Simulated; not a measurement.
## TiPd (Pm-3m): following an unstable mode

Aim: this structure of TiPd (Pm-3m) is to be tested for unstable modes, and one is followed downhill.

Method: DFT PBEsol, scalar-relativistic, plane waves, PAW; PAW set soft_1.

### Step 1. Starting point

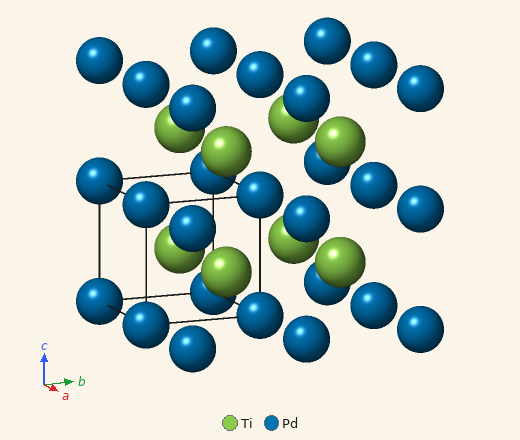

Start, viewed slightly off an axis; titanium green, palladium blue. 2×2×2 cells are drawn. Some periodic images of atoms are drawn too.

Coordinates:

```cif
data_structure
_symmetry_space_group_name_H-M 'P 1'
_symmetry_Int_Tables_number 1
_cell_length_a 3.1319
_cell_length_b 3.1319
_cell_length_c 3.1319
_cell_angle_alpha 90.000
_cell_angle_beta 90.000
_cell_angle_gamma 90.000
_cell_volume 30.72
loop_
_atom_site_label
_atom_site_type_symbol
_atom_site_fract_x
_atom_site_fract_y
_atom_site_fract_z
_atom_site_occupancy
Ti1 Ti 0.50000 0.50000 0.50000 1
Pd2 Pd 0.00000 0.00000 0.00000 1
```

### Step 2. The dispersion

The cell comes from relaxations at this level that are not shown. Stability and thermal properties need the whole zone. Linear response on a 4×4×4 q mesh gives force constants as far as a supercell of that size would.

The input, input.yaml:

```yaml
crystal:
  lattice:
    - [3.1319259469, 0.0, 0.0]
    - [0.0, 3.1319259469, 0.0]
    - [0.0, 0.0, 3.1319259469]
  atoms:
    - { symbol: Ti, position: [0.5, 0.5, 0.5] }
    - { symbol: Pd, position: [0.0, 0.0, 0.0] }
kpoints:
  mp_grid: { grid: [16, 16, 16] }
hamiltonian:
  xc: pbesol
  pseudopotentials: { kind: paw, paw: { folder: soft_1 }, xc_functional: pbe }
scf:
  occupations: { method: methfessel_paxton, width: 0.2 }
output:
  eigenvalues: true
phonons:
  method: dfpt
  qmesh: [4, 4, 4]
  temperatures: { t_max: 1000, t_step: 50 }
  qpath:
    path:
      - [[0.0, 0.0, 0.0], [0.0, 0.5, 0.0], [0.5, 0.5, 0.0], [0.0, 0.0, 0.0], [0.5, 0.5, 0.5], [0.0, 0.5, 0.0]]
      - [[0.5, 0.5, 0.5], [0.5, 0.5, 0.0]]
    npoints: 10
```

The run is started by

```
dft run input.yaml --threads 4 --pin off --max-ram 10240MiB --backend cpu --events-out ev --progress --plain --runs-dir out
```

Numbers of over 12 decimals in the logs are rounded to 6 here.

The log of the run:

```text
Engine: dft, aarch64-unknown-linux-gnu
Pseudopotentials: kind: paw
Pseudopotential: Ti, paw, valence charge 12, recommended cutoff 420 eV (normal), soft_1/Ti.paw
Pseudopotential: Pd, paw, valence charge 18, recommended cutoff 420 eV (normal), soft_1/Pd.paw
Functional definition: PBEsol
  exchange = pbesol_x
  correlation = pbesol_c
Crystal: 2 atoms, lattice volume = 30.721 Å³
Basis set: ecut = 420 eV, 619 PW (Γ), exchange–correlation on 48×48×48 points (8 copies of the dense FFT grid, shifted against one another)
Bands: 19, of which v1, the nominal top of the filled ones, is band 15 counted from 1 (14 counted from 0)
Symmetry: 48 space group operations
k-points: 165 of 4096
Non-local potential: Ti, projectors of the file, l = 0: 3, l = 1: 2, l = 2: 3, l = 3: 1
Non-local potential: Pd, projectors of the file, l = 0: 2, l = 1: 2, l = 2: 2, l = 3: 1
PAW form: soft (Blöchl's): semilocal exchange-correlation on the pseudo side does not see the compensation charge
PAW frozen core: Ti, regenerated for the run's functional, and the local potential with it (the file was generated under x = pbe(κ = 0.804, μ = 0.219515), c = pbe(β = 0.066725))
PAW frozen core: Pd, regenerated for the run's functional, and the local potential with it (the file was generated under x = pbe(κ = 0.804, μ = 0.219515), c = pbe(β = 0.066725))
PAW one-centre angular grid: Ti, 590 points (default); XC on 64 Gauss nodes
PAW one-centre angular grid: Pd, 590 points (default); XC on 64 Gauss nodes
Initial density: superposition of atomic densities (chi_scale 0.1, normalization cell, long waves kept (reshape's long-wave potential 0.00 eV rms))
Initial wavefunctions: pseudopotential atomic-orbital guess
Functional: x = pbesol(κ = 0.804, μ = 0.123457), c = pbesol(β = 0.046)
SCF iter   1: F=—  HF=-9396.319330 eV  |F-HF|=—  |Δ(HF+E_count)|=         —  Δρ=6.30e-1  dr2=2.03e2  ethr=3.10e-3  ⟨swp⟩=5.0  Hψ=27094  notcnv=0
automatic band count: the SCF goes on with 23 bands, as 19 were too few: they end inside the smearing window of the response
preconditioner: auto → none  [metal: Δε(μ)=0.005 eV  Ē_g=7.869 eV  σ=0.200 eV  W_gap=0.02  n_scr=6 (ndim 8)  ℏωp=25.1 eV  f_vac=0.000  D(μ)=5.75/eV (n_scr^D=92)  sad-step TF]
SCF iter   2: F=—  HF=-9389.835323 eV  |F-HF|=—  |Δ(HF+E_count)|=    6.48e0  S|Δr|=    0.00e0  Δρ=5.09e-1  dr2=1.36e2  ethr=3.10e-3  ⟨swp⟩=2.0  Hψ=8390  notcnv=0  defer=194
SCF iter   3: F=—  HF=-9381.666166 eV  |F-HF|=—  |Δ(HF+E_count)|=    8.17e0  S|Δr|=    0.00e0  Δρ=6.41e-2  dr2=6.32e-1  ethr=3.10e-3  ⟨swp⟩=3.4  Hψ=8307  notcnv=0  defer=192
SCF iter   4: F=—  HF=-9381.601742 eV  |F-HF|=—  |Δ(HF+E_count)|=   6.44e-2  S|Δr|=    0.00e0  Δρ=2.71e-2  dr2=2.92e-1  ethr=2.11e-3  ⟨swp⟩=3.0  Hψ=8499  notcnv=0  defer=225
SCF iter   5: F=—  HF=-9381.570008 eV  |F-HF|=—  |Δ(HF+E_count)|=   3.17e-2  S|Δr|=    0.00e0  Δρ=7.72e-3  dr2=3.26e-2  ethr=9.75e-4  ⟨swp⟩=2.0  Hψ=4232  notcnv=0  defer=225
SCF iter   6: F=—  HF=-9381.567053 eV  |F-HF|=—  |Δ(HF+E_count)|=   2.96e-3  S|Δr|=    0.00e0  Δρ=5.08e-3  dr2=1.18e-2  ethr=1.09e-4  ⟨swp⟩=1.1  Hψ=3658  notcnv=0  defer=225
SCF iter   7: F=—  HF=-9381.565683 eV  |F-HF|=—  |Δ(HF+E_count)|=   1.37e-3  S|Δr|=    0.00e0  Δρ=9.58e-4  dr2=4.93e-4  ethr=3.92e-5  ⟨swp⟩=1.0  Hψ=3638  notcnv=0  defer=225
SCF iter   8: F=—  HF=-9381.565625 eV  |F-HF|=—  |Δ(HF+E_count)|=   5.83e-5  S|Δr|=    0.00e0  Δρ=1.67e-4  dr2=1.44e-5  ethr=1.64e-6  ⟨swp⟩=1.3  Hψ=3937  notcnv=0  defer=224
SCF iter   9: F=—  HF=-9381.565628 eV  |F-HF|=—  |Δ(HF+E_count)|=   3.58e-6  S|Δr|=    0.00e0  Δρ=3.80e-5  dr2=7.53e-7  ethr=4.80e-8  ⟨swp⟩=1.2  Hψ=3631  notcnv=0  defer=224
SCF iter  10: F=—  HF=-9381.565627 eV  |F-HF|=—  |Δ(HF+E_count)|=   1.34e-6  S|Δr|=    0.00e0  Δρ=3.39e-7  dr2=4.21e-11  ethr=2.51e-9  ⟨swp⟩=1.5  Hψ=3769  notcnv=0  defer=224
SCF iter  11: F=—  HF=-9381.565627 eV  |F-HF|=—  |Δ(HF+E_count)|=   1.07e-9  S|Δr|=    0.00e0  Δρ=2.84e-7  dr2=3.50e-11  ethr=1.00e-12  ⟨swp⟩=10.7  Hψ=18865  notcnv=0
SCF iter  12: F=-9381.565627 eV  HF=-9381.565627 eV  |F-HF|=1.82e-12  |Δ(HF+E_count)|=  1.82e-12  S|Δr|=    0.00e0  Δρ=9.89e-8  dr2=4.42e-12  ethr=1.00e-12  ⟨swp⟩=3.1  Hψ=12396  notcnv=0
SCF 1 converged in 12 iterations: F = -9381.565627 eV  dr2 = 4.42e-12
  greatest PAW one-centre occupation: 0.999 electrons in one spin orbital (limit 2), on the Pd atom at site 1 (counted from 0), in its partial waves of l = 0
Initial density: read from a saved state, or passed on in memory by an earlier SCF of this step, an earlier step, the calling program or the single point that the run made first
iter 1 solved again at ethr=9.75e-9 eV; its pass at ethr=3.10e-3 eV (dr2=2.93e-6 eV) is discarded
SCF iter   1: F=—  HF=-9381.565627 eV  |F-HF|=—  |Δ(HF+E_count)|=         —  Δρ=2.60e-7  dr2=3.15e-11  ethr=9.75e-9  ⟨swp⟩=2.8  Hψ=21142  notcnv=0
eigensolver tolerance schedule: the retry pair's looser diagonalisation over-reported the residual by 92755.55 of it (diagonalisation noise at 0.41 of the residual, at the tolerance the schedule requests for it); recorded, not acted on — ethr = c·dr2/N_el stays at c = 1.0e-1
preconditioner: auto → none  [metal: Δε(μ)=0.014 eV  Ē_g=4.765 eV  σ=0.200 eV  W_gap=0.06  n_scr=6 (ndim 8)  ℏωp=25.1 eV  f_vac=0.000  D(μ)=3.19/eV (n_scr^D=32)]
SCF iter   2: F=-9381.565627 eV  HF=-9381.565627 eV  |F-HF|=5.46e-12  |Δ(HF+E_count)|=   2.97e-9  S|Δr|=    0.00e0  Δρ=1.13e-7  dr2=4.61e-12  ethr=1.00e-12  ⟨swp⟩=1.7  Hψ=9967  notcnv=0
SCF 2 converged in 2 iterations: F = -9381.565627 eV  dr2 = 4.61e-12
phonons: the bands overlap, so this run is a metal and interpolates without the dipole-dipole term. If the crystal is really an insulator or semiconductor, its LO-TO splitting is missing
NSCF: frozen V_eff on 165 k-points
WARN: eigensolver did not converge in 8 slots of this pass, the one above among them; of largest residual over every band (k=82): 1 band(s) unlocked (lowest unlocked band 22, counted from 0; max residual 6.38e-5 eV among the unlocked bands, 6.38e-5 eV over every band); of lowest unlocked band (k=1): band 22
NSCF: frozen V_eff on 405 k-points
DFPT response loops at q = (0, 0, 0) (fractional): preconditioner auto → Kerker (q_TF=auto, 2.718 Å⁻¹) (partly filled bands, converged f_vac=0.000); β = 1.00, the filter's whole step (`scf.mixing.beta` (0.50) is not read by the response loops under this deck's `scf.mixing.preconditioner`; to damp them name `kerker` or `kerker_dos`, under which they read `scf.mixing.beta`, and type it under 1.00, their step now; both keys bind the ground state too); Broyden in place of MSR1
NSCF: frozen V_eff on 2592 k-points
DFPT response loops at q = (0, 0, 0.25) (fractional): mixed as the last ones told, above
NSCF: frozen V_eff on 1458 k-points
DFPT response loops at q = (0, 0, -0.5) (fractional): mixed as the last ones told, above
NSCF: frozen V_eff on 4608 k-points
DFPT response loops at q = (0, 0.25, 0.25) (fractional): mixed as the last ones told, above
NSCF: frozen V_eff on 2592 k-points
DFPT response loops at q = (0, 0.25, -0.5) (fractional): mixed as the last ones told, above
NSCF: frozen V_eff on 1458 k-points
DFPT response loops at q = (0, -0.5, -0.5) (fractional): mixed as the last ones told, above
NSCF: frozen V_eff on 4352 k-points
DFPT response loops at q = (0.25, 0.25, 0.25) (fractional): mixed as the last ones told, above
NSCF: frozen V_eff on 4608 k-points
DFPT response loops at q = (0.25, 0.25, -0.5) (fractional): mixed as the last ones told, above
NSCF: frozen V_eff on 2592 k-points
DFPT response loops at q = (0.25, -0.5, -0.5) (fractional): mixed as the last ones told, above
NSCF: frozen V_eff on 810 k-points
DFPT response loops at q = (-0.5, -0.5, -0.5) (fractional): mixed as the last ones told, above
SCF converged after 12 iterations
Stability not checked: this state was not tested for a lower state beside it, because cold or Methfessel-Paxton smearing, or corrected tetrahedra, fill the levels in a way that the test cannot read (fill_not_monotonic; see scf.lower_state_search)
Free energy (F): -9381.565627 eV
Harris-Foulkes:  -9381.565627 eV  (|F-HF|=1.82e-12)
Internal energy: -9381.564224 eV  (E = F + TS)
E sigma→0 (E₀):  -9381.565276 eV
Entropy (-TS):   -0.001403 eV (-0.702 meV/atom)
Fermi energy:    17.646558 eV
--- Per-component energies (eV) ---
  E_band       = -310.273111
  E_kinetic    = 729.711608
  E_local      = -2806.277341  (includes V_loc(G=0)·N_el)
  E_nonlocal   = 431.558650
  E_hartree    = 1127.213048
  E_xc         = -254.281186
  E_vxc        = -321.510617  (∫ρ·V_xc dr)
  E_paw        = -4760.988704  (= ΣΔE_a)
  E_vpaw       = -598.181569  (= ΣTr[D̂ρ^β])
  E_aug_tail   = 0.000150  (compensation charges beyond the density's cutoff)
  E_ewald      = -3848.942359
  E_core_change = 0.441910  (= ΣΔE_core)
  E_smearing   = -0.001403  (= −TS)
  E_closure    = -0.000000  (closes the sum)
  Σ components = -9381.565627   (vs F -9381.565627, Δ=0.00e0)
--- Band table (eV; the first three rows and the last of 165) ---
  k-point 0: bands = [... 11 lower, 14.4902, 14.4902, 14.4902, 18.1162, 18.1162, 19.9041, 19.9041, 19.9041, ... 4 higher]
  k-point 1: bands = [... 11 lower, 14.4772, 14.4772, 14.5044, 18.0698, 18.1332, 19.7977, 19.7977, 19.8806, ... 4 higher]
  k-point 2: bands = [... 11 lower, 14.4407, 14.4407, 14.5457, 17.9353, 18.1771, 19.5211, 19.5211, 19.8131, ... 4 higher]
  k-point 164: bands = [... 11 lower, 15.7014, 15.7014, 15.8320, 15.8320, 15.8320, 20.1053, 20.1053, 24.6982, ... 4 higher]
--- Phonons (Γ-DFPT): 2 representative perturbations + reference (Σ response iterations 7) ---
  ASR residual: 1.083e-4 → 0.000e0 eV/Å²; symmetrization residual: 5.378e-7 eV/Å²
  ASR residual per site (eV/Å²): 1.55e-5 1.08e-4
  Γ frequencies (cm⁻¹): 0.00 0.00 0.00 175.25 175.25 175.25
--- Phonons (arbitrary-q DFPT): 10 irreducible q on the 4×4×4 mesh ---
  q = [0.0000, 0.0000, 0.0000] (star 1, of the zone-centre solve; hermiticity 2.88e-7, symmetrization 3.75e-12): -0.00 -0.00 0.00 175.25 175.25 175.25
  q = [0.0000, 0.0000, 0.2500] (star 6, 4 solved perturbations in 4032 linear systems a pass and spin channel, the states on 1296 of 4096 k-point pairs; hermiticity 3.79e-7, symmetrization 7.14e-13): 54.46 54.46 70.66 171.48 171.48 181.88
  q = [0.0000, 0.0000, -0.5000] (star 3, 4 solved perturbations in 2268 linear systems a pass and spin channel, the states on 729 of 4096 k-point pairs; hermiticity 1.90e-13, symmetrization 1.16e-12): 78.08 84.52 84.52 166.84 166.84 242.76
  q = [0.0000, 0.2500, 0.2500] (star 12, 4 solved perturbations in 7056 linear systems a pass and spin channel, the states on 2304 of 4096 k-point pairs; hermiticity 4.48e-7, symmetrization 2.37e-13): -67.04 23.81 66.76 160.76 189.73 190.43
  q = [0.0000, 0.2500, -0.5000] (star 12, 6 solved perturbations on 1296 of 4096 k-point pairs; hermiticity 2.48e-7, symmetrization 5.58e-14): -65.66 -44.35 72.14 160.16 199.64 245.20
  q = [0.0000, -0.5000, -0.5000] (star 3, 4 solved perturbations in 2268 linear systems a pass and spin channel, the states on 729 of 4096 k-point pairs; hermiticity 8.01e-8, symmetrization 3.75e-13): -84.76 -84.76 42.84 158.08 238.28 238.28
  q = [0.2500, 0.2500, 0.2500] (star 8, 2 solved perturbations on 2176 of 4096 k-point pairs; hermiticity 8.55e-7, symmetrization 5.74e-12): -86.62 -23.33 -23.33 181.48 181.48 192.24
  q = [0.2500, 0.2500, -0.5000] (star 12, 4 solved perturbations in 7056 linear systems a pass and spin channel, the states on 2304 of 4096 k-point pairs; hermiticity 1.55e-7, symmetrization 1.52e-12): -74.14 -52.53 64.31 174.87 184.75 237.42
  q = [0.2500, -0.5000, -0.5000] (star 6, 4 solved perturbations in 4032 linear systems a pass and spin channel, the states on 1296 of 4096 k-point pairs; hermiticity 4.29e-7, symmetrization 1.77e-13): -45.38 -45.38 45.10 161.14 228.20 228.20
  q = [-0.5000, -0.5000, -0.5000] (star 1, 2 solved perturbations on 405 of 4096 k-point pairs; hermiticity 7.98e-13, symmetrization 7.42e-12): 50.69 50.69 50.69 210.38 210.38 210.38
  sum rule: each row above includes the acoustic sum rule's correction from the zone centre's row sums; it moved no ω² by more than (0.53 cm⁻¹)²
  mesh force constants: q→R imaginary residual 4.00e-18; ASR residual 1.083e-4 → 0.000e0 eV/Å²; symmetrization residual 2.442e-15 eV/Å²
  interpolated dispersion: 62 rows × 6 modes
  density of states and harmonic sums: on the 20×20×20 q-mesh, interpolated from the force constants of a 4×4×4 supercell (no non-analytic term)
  largest difference from the sums on the solved wave vectors: F 3.47e-2 eV, S 4.48e-5 and C_V 1.04e-5 eV/K
  zero-point energy: 0.040899 eV/cell   skipped modes (ω ≤ 0): 410, of them read as no rigid motion or as one in doubt: 407 (1.523e0 modes/cell left out, lowest -89.90 cm⁻¹)   left out of the sums: 2.54e-1 of the cell's modes: C_V's classical limit lies that fraction below 3 k_B per atom; for a crystal, a wire or a layer, F and S can be off by more, and a phonons.interpolated_qmesh denser along its periods is the remedy for the sampling
```

Run time: 11 min. Hardware: 4 threads of Arm Neoverse V1, shared host; peak memory 3.7 GiB; 43 min of CPU time.

Numbers from this step:

| Property | Result |
| --- | --- |
| volume per atom | 15.36 Å³ |
| gap on the k-mesh | 0 eV |
| sum-rule residual before enforcement | 1.08e-4 eV/Å² |
| lowest frequency on the path | -89.04 cm⁻¹ |
| point group | m-3m |
| highest frequency on the path or at a solved wavevector | 245.6 cm⁻¹ |
| highest optical mode at the zone centre (no LO-TO term) | 175.2 cm⁻¹ |
| lowest optical zone-centre mode | 175.2 cm⁻¹ |
| lowest mode on the q mesh (acoustic modes at Γ apart) | -86.62 cm⁻¹ |

Frequencies (cm⁻¹) solved at each irreducible wavevector; negative means imaginary. Frequencies by wavevector, by row:

| q in reciprocal lattice units | star | mode 1 | mode 2 | mode 3 | mode 4 | mode 5 | mode 6 |
| --- | --- | --- | --- | --- | --- | --- | --- |
| 0 0 0 | 1 | 0 | 0 | 0 | 175.2 | 175.2 | 175.2 |
| 0 0 0.25 | 6 | 54.5 | 54.5 | 70.7 | 171.5 | 171.5 | 181.9 |
| 0 0 -0.5 | 3 | 78.1 | 84.5 | 84.5 | 166.8 | 166.8 | 242.8 |
| 0 0.25 0.25 | 12 | -67 | 23.8 | 66.8 | 160.8 | 189.7 | 190.4 |
| 0 0.25 -0.5 | 12 | -65.7 | -44.4 | 72.1 | 160.2 | 199.6 | 245.2 |
| 0 -0.5 -0.5 | 3 | -84.8 | -84.8 | 42.8 | 158.1 | 238.3 | 238.3 |
| 0.25 0.25 0.25 | 8 | -86.6 | -23.3 | -23.3 | 181.5 | 181.5 | 192.2 |
| 0.25 0.25 -0.5 | 12 | -74.1 | -52.5 | 64.3 | 174.9 | 184.8 | 237.4 |
| 0.25 -0.5 -0.5 | 6 | -45.4 | -45.4 | 45.1 | 161.1 | 228.2 | 228.2 |
| -0.5 -0.5 -0.5 | 1 | 50.7 | 50.7 | 50.7 | 210.4 | 210.4 | 210.4 |

Interpolated from a 4×4×4 q mesh. The phonon branches at the labelled points (cm⁻¹):

| point | branch 1 | branch 2 | branch 3 | branch 4 | branch 5 | branch 6 |
| --- | --- | --- | --- | --- | --- | --- |
| Γ | 0 | 0 | 0 | 175 | 175 | 175 |
| X | 78 | 84 | 84 | 167 | 167 | 243 |
| M | -85 | -85 | 43 | 158 | 238 | 238 |
| Γ | 0 | 0 | 0 | 175 | 175 | 175 |
| R | 51 | 51 | 51 | 210 | 210 | 210 |
| X | 78 | 84 | 84 | 167 | 167 | 243 |
| jump to R | 51 | 51 | 51 | 210 | 210 | 210 |
| M | -85 | -85 | 43 | 158 | 238 | 238 |

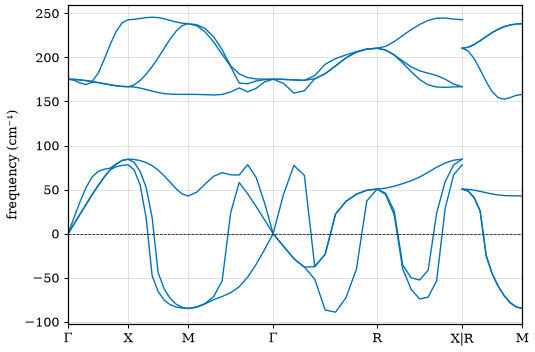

Phonon branches along the path.

Symmetry leaves 10 wavevectors to solve. The lowest mode among them, the acoustic zeros apart, lies at q = (0.25, 0.25, 0.25) and is imaginary, 86.6i cm⁻¹, so the energy falls along it.

### Step 3. The mode frozen in, largest atomic shift 0 Å

The mode followed lies at q = (0.25, 0.25, 0.25) with frequency 86.6i cm⁻¹, the softest among the wavevectors solved. At small amplitude the distorted cell has space group no. 166 by a symmetry search on the positions. The undistorted cell that holds it gives the zero of energy on the same k mesh.

System of this step: TiPd. Symmetry: Pm-3m, No. 221, cubic system. The conventional cell has a = 3.132 Å, b = 3.132 Å, c = 3.132 Å, α = 90.00°, β = 90.00°, γ = 90.00°. Nearest to Ti lie 8 Pd at 2.71 Å. Nearest to Pd lie 8 Ti at 2.71 Å. Farther neighbours are not listed.

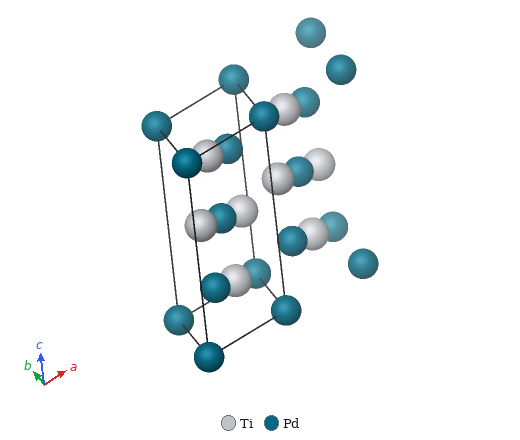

The cell of this step (titanium light grey, palladium blue). 2×1×1 cells are drawn. Some periodic images of atoms are drawn too.

The input, input.yaml:

```yaml
crystal:
  lattice:
    - [-3.1319259469, 0.0, 3.1319259469]
    - [-3.1319259469, 3.1319259469, 0.0]
    - [-6.2638518938, -3.1319259469, -3.1319259469]
  atoms:
    - { symbol: Ti, position: [0.875, 0.875, 0.375] }
    - { symbol: Ti, position: [0.625, 0.625, 0.125] }
    - { symbol: Ti, position: [0.375, 0.375, 0.875] }
    - { symbol: Ti, position: [0.125, 0.125, 0.625] }
    - { symbol: Pd, position: [0.25, 0.25, 0.25] }
    - { symbol: Pd, position: [0.0, 0.0, 0.0] }
    - { symbol: Pd, position: [0.75, 0.75, 0.75] }
    - { symbol: Pd, position: [0.5, 0.5, 0.5] }
kpoints:
  mp_grid: { grid: [10, 10, 10] }
hamiltonian:
  xc: pbesol
  pseudopotentials: { kind: paw, paw: { folder: soft_1 }, xc_functional: pbe }
scf:
  occupations: { method: methfessel_paxton, width: 0.2 }
output:
  forces: true
  stress: true
  eigenvalues: true
```

The log of the run:

```text
[...]
Crystal: 8 atoms, lattice volume = 122.884 Å³
Basis set: ecut = 420 eV, 2437 PW (Γ), exchange–correlation on 60×60×108 points (8 copies of the dense FFT grid, shifted against one another)
Bands: 72, of which v1, the nominal top of the filled ones, is band 60 counted from 1 (59 counted from 0)
Symmetry: 48 space group operations
[...]
k-points: 116 of 1000
[...]
k-point 0: bands = [... 56 lower, 15.8316, 15.8319, 18.0698, 18.0698, 18.0698, 18.0698, 18.1154, 18.1154, ... 8 higher]
  k-point 1: bands = [... 56 lower, 16.0250, 16.0250, 17.9565, 17.9565, 18.1028, 18.1028, 18.1086, 18.1086, ... 8 higher]
  k-point 2: bands = [... 56 lower, 16.2790, 16.2790, 17.7783, 17.7783, 18.0832, 18.0832, 18.0901, 18.0901, ... 8 higher]
  k-point 115: bands = [... 56 lower, 17.1990, 17.1990, 17.5756, 17.5756, 17.5906, 17.5906, 18.0778, 18.0778, ... 8 higher]
[key lines of the parts left out:]
SCF converged after 10 iterations
Free energy (F): -37526.268550 eV
Fermi energy:    17.648328 eV
P = ⅓ Tr σ = -0.0358 GPa (-0.358 kbar)
```

Elapsed: 25 s, on 4 threads; peak memory 0.99 GiB.

Numbers from this step:

```
pressure                         : -0.03576 GPa
energy from the undistorted cell : 0 meV/atom
```

The run ends at a pressure of -0.04 GPa.

[end of part 1 of 3]

[Logs are printed without paths, hosts, clocks, repeated set-up lines and the standing remarks that a program may print on its own settings, such as how far it seeks lower states.]

[Hosts, paths, dates, database ids (printed as entryN), source tags and the programs' standing remarks are cut or masked in the printed files.]
